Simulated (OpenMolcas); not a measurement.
**Mn⁴⁺: multiconfigurational calculation**

System: Mn⁴⁺, among 6 point charges of −2 e at 1.9 Å, octahedron (Oh), whose field is part of the energies.
Method: state-averaged SS-CASPT2, IPEA shift 0.25, imaginary shift 0.1 hartree, closed shells 3s 3p correlated, active space 3 electrons in the shell 3d, basis ANO-RCC-VDZP, DKH2 scalar Hamiltonian, spin-orbit coupling by RASSI with atomic mean-field integrals (OpenMolcas).

### Input
```
&GATEWAY
Coord
1

Mn 0.0 0.0 0.0
Basis=ANO-RCC-VDZP
Group=XYZ
NoMove
AngMom=0.0 0.0 0.0
AMFI
XField
3 Angstrom 0
1.900000 0.000000 0.000000 -2.000000
0.000000 1.900000 0.000000 -2.000000
0.000000 0.000000 1.900000 -2.000000
&SEWARD
&RASSCF
FileOrb=start.orb
Symmetry=1
Spin=4
nActEl=3 0 0
Inactive=3 6
Ras2=5 0
CIRoot=10 10 1
SDav=10
CIMx=300
Iter=120 100
PrWF=0.3
OrbListing=Nothing
MaxOrb=0
>>> COPY $Project.JobIph JOB001
&RASSCF
FileOrb=start.orb
Symmetry=1
Spin=2
nActEl=3 0 0
Inactive=3 6
Ras2=5 0
CIRoot=40 40 1
SDav=40
CIMx=300
Iter=120 100
PrWF=0.3
OrbListing=Nothing
MaxOrb=0
>>> COPY $Project.JobIph JOB002
&RASSI
NrOfJobIphs=2 10 40
1 2 3 4 5 6 7 8 9 10
1 2 3 4 5 6 7 8 9 10 11 12 13 14 15 16 17 18 19 20 21 22 23 24 25 26 27
28 29 30 31 32 33 34 35 36 37 38 39 40
IphNames
JOB001
JOB002
EJob
SpinOrbit
DIPRint=1.0
SOCoupling=1000.0
Subsets=2
Property=9
'ANGMOM' 1 'ANGMOM' 2 'ANGMOM' 3 'MLTPL  1' 1 'MLTPL  1' 2 'MLTPL  1' 3
'AMFI' 1 'AMFI' 2 'AMFI' 3
SOProperty=3
'ANGMOM' 1 'ANGMOM' 2 'ANGMOM' 3
>>> COPY JOB001 $Project.JobIph
&CASPT2
Multistate=10 1 2 3 4 5 6 7 8 9 10
NoMult
Frozen=2 3
IPEA=0.25
Imaginary=0.1
MaxIter=60
WThr=0.0 0.3 0.05
PrWF=0.5
NoMix
>>> COPY JOB002 $Project.JobIph
&CASPT2
Multistate=40 1 2 3 4 5 6 7 8 9 10 11 12 13 14 15 16 17 18 19 20 21 22
23 24 25 26 27 28 29 30 31 32 33 34 35 36 37 38 39 40
NoMult
Frozen=2 3
IPEA=0.25
Imaginary=0.1
MaxIter=60
WThr=0.0 0.3 0.05
PrWF=0.5
NoMix
```

The file start.orb holds starting orbitals from an earlier step. A driver script formed the levels outside the program, from RASSI's spin-orbit matrix and the CASPT2 energies (for multi-state variants, the effective Hamiltonian), averaged over the components of each term or state. The log and the time are those of the CASPT2 step.

Command:
```bash
OMP_NUM_THREADS=1 MOLCAS_MEM=1689 MOLCAS_PROJECT=a pymolcas a.inp > a.log  # once for each step of the input, in one work folder
```

### Log (extracts)
```
--- CASPT2 ---
Orbital specifications:
      -----------------------

      Symmetry species                           1   2
                                                ag  au
      Frozen orbitals                            2   3
      Inactive orbitals                          1   3
      Active orbitals                            5   0
      Secondary orbitals                         7  13
      Deleted orbitals                           0   0
      Number of basis functions                 15  19
Type of calculation                        SS-CASPT2
      Fock operator                              state-specific
      IPEA shift                                 0.25
      Real shift                                 0.00
      Imaginary shift                            0.10
      The input orbitals will be transformed to quasi-canonical
Reference energy:       -1166.9409985078
      E2 (Non-variational):      -0.2283092809
      Shift correction:          -0.0000532651
      E2 (Variational):          -0.2283625460
      Total energy:           -1167.1693610538
      Residual norm:              0.0000001462
      Reference weight:           0.96768
      Contributions to the CASPT2 correlation energy
      Active & Virtual Only:         -0.0118275193
      One Inactive Excited:          -0.0998070930
      Two Inactive Excited:          -0.1166746687
Reference energy:       -1166.9262350431
      E2 (Non-variational):      -0.2278870531
      Shift correction:          -0.0000527407
      E2 (Variational):          -0.2279397938
      Total energy:           -1167.1541748369
      Residual norm:              0.0000001690
      Reference weight:           0.96779
      Contributions to the CASPT2 correlation energy
      Active & Virtual Only:         -0.0115637243
      One Inactive Excited:          -0.0996807586
      Two Inactive Excited:          -0.1166425702
::    CASPT2 Root  1     Total energy:  -1167.16936105
::    CASPT2 Root  2     Total energy:  -1167.15417484
::    CASPT2 Root  3     Total energy:  -1167.15418614
::    CASPT2 Root  4     Total energy:  -1167.15401042
::    CASPT2 Root  5     Total energy:  -1167.14515720
::    CASPT2 Root  6     Total energy:  -1167.14495516
::    CASPT2 Root  7     Total energy:  -1167.14494554
::    CASPT2 Root  8     Total energy:  -1167.07562178
::    CASPT2 Root  9     Total energy:  -1167.07562122
::    CASPT2 Root 10     Total energy:  -1167.07563694
--- CASPT2 ---
Orbital specifications:
      -----------------------

      Symmetry species                           1   2
                                                ag  au
      Frozen orbitals                            2   3
      Inactive orbitals                          1   3
      Active orbitals                            5   0
      Secondary orbitals                         7  13
      Deleted orbitals                           0   0
      Number of basis functions                 15  19
Type of calculation                        SS-CASPT2
      Fock operator                              state-specific
      IPEA shift                                 0.25
      Real shift                                 0.00
      Imaginary shift                            0.10
      The input orbitals will be transformed to quasi-canonical
Reference energy:       -1166.8390940477
      E2 (Non-variational):      -0.2382851214
      Shift correction:          -0.0000629727
      E2 (Variational):          -0.2383480941
      Total energy:           -1167.0774421418
      Residual norm:              0.0000000974
      Reference weight:           0.96503
      Contributions to the CASPT2 correlation energy
      Active & Virtual Only:         -0.0141414529
      One Inactive Excited:          -0.1048575992
      Two Inactive Excited:          -0.1192860693
Reference energy:       -1166.8390940477
      E2 (Non-variational):      -0.2382067048
      Shift correction:          -0.0000629064
      E2 (Variational):          -0.2382696112
      Total energy:           -1167.0773636589
      Residual norm:              0.0000000970
      Reference weight:           0.96505
      Contributions to the CASPT2 correlation energy
      Active & Virtual Only:         -0.0141414673
      One Inactive Excited:          -0.1047799594
      Two Inactive Excited:          -0.1192852781
::    CASPT2 Root  1     Total energy:  -1167.07744214
::    CASPT2 Root  2     Total energy:  -1167.07736366
::    CASPT2 Root  3     Total energy:  -1167.07519725
::    CASPT2 Root  4     Total energy:  -1167.07524086
::    CASPT2 Root  5     Total energy:  -1167.07522282
::    CASPT2 Root  6     Total energy:  -1167.07363397
::    CASPT2 Root  7     Total energy:  -1167.06819544
::    CASPT2 Root  8     Total energy:  -1167.06810695
::    CASPT2 Root  9     Total energy:  -1167.06811356
::    CASPT2 Root 10     Total energy:  -1167.04723954
::    CASPT2 Root 11     Total energy:  -1167.04689549
::    CASPT2 Root 12     Total energy:  -1167.04728136
::    CASPT2 Root 13     Total energy:  -1167.04432236
::    CASPT2 Root 14     Total energy:  -1167.04429387
::    CASPT2 Root 15     Total energy:  -1167.04429232
::    CASPT2 Root 16     Total energy:  -1167.03848149
::    CASPT2 Root 17     Total energy:  -1167.03883765
::    CASPT2 Root 18     Total energy:  -1167.03247230
::    CASPT2 Root 19     Total energy:  -1167.03294590
::    CASPT2 Root 20     Total energy:  -1167.03276798
::    CASPT2 Root 21     Total energy:  -1167.02807993
::    CASPT2 Root 22     Total energy:  -1167.02804997
::    CASPT2 Root 23     Total energy:  -1167.02816048
::    CASPT2 Root 24     Total energy:  -1167.03021356
::    CASPT2 Root 25     Total energy:  -1167.03068697
::    CASPT2 Root 26     Total energy:  -1167.02992847
::    CASPT2 Root 27     Total energy:  -1167.01584948
::    CASPT2 Root 28     Total energy:  -1167.01584888
::    CASPT2 Root 29     Total energy:  -1166.96473125
::    CASPT2 Root 30     Total energy:  -1166.96214856
```

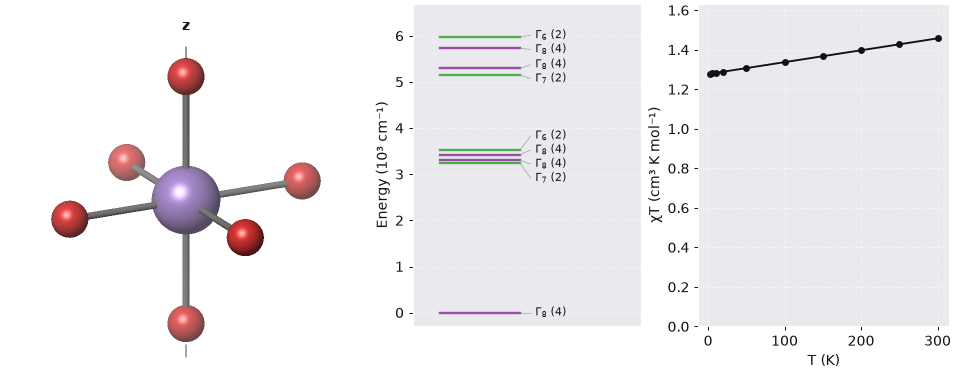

**Figure 1.** Mn⁴⁺ (3d³) among 6 point charges of −2 e at 1.9 Å, arranged as: octahedron (Oh), with its levels and susceptibility. Labels give the representation in O, Td, D4 or D3 as the site allows (double group for half-integer spin) where it could be assigned and, in brackets, the degeneracy; spin-free states, where drawn, share the zero of the spin-orbit levels. Powder susceptibility by Van Vleck's formula. The ground level is Γ₈, 4-fold degenerate, 100 % from states of spin multiplicity 4. The next level lies at 3,240 cm⁻¹ (Γ₇). χT is 1.28 cm³ K mol⁻¹ at 2 K and 1.46 at 300 K, an effective moment of 3.41 μB.

### Results in brief

| quantity | value |
| --- | --- |
| outcome | converged |
| energy of the lowest spin-free term | −1167.16936 hartree |
| energy of the lowest spin-orbit level | −1167.16986 hartree |
| CASPT2 correlation energy | −0.2284 hartree |
| largest spread among components of a term | 166.5 cm⁻¹ |
| lowest reference weight | 0.960 |
| hardware | 1 thread of Arm Neoverse V1, 24 GiB of memory available, shared host |
| wall time | 3.4 s |

### Remarks

The components of ²T2, which symmetry makes degenerate, are split by 166 cm⁻¹ in CASPT2, and those of 5 more by over 50 cm⁻¹. This is an artefact; the levels of such states rest on averages and are uncertain by about as much. Caveats: point charges lack covalency, field too small at true ligand charges.
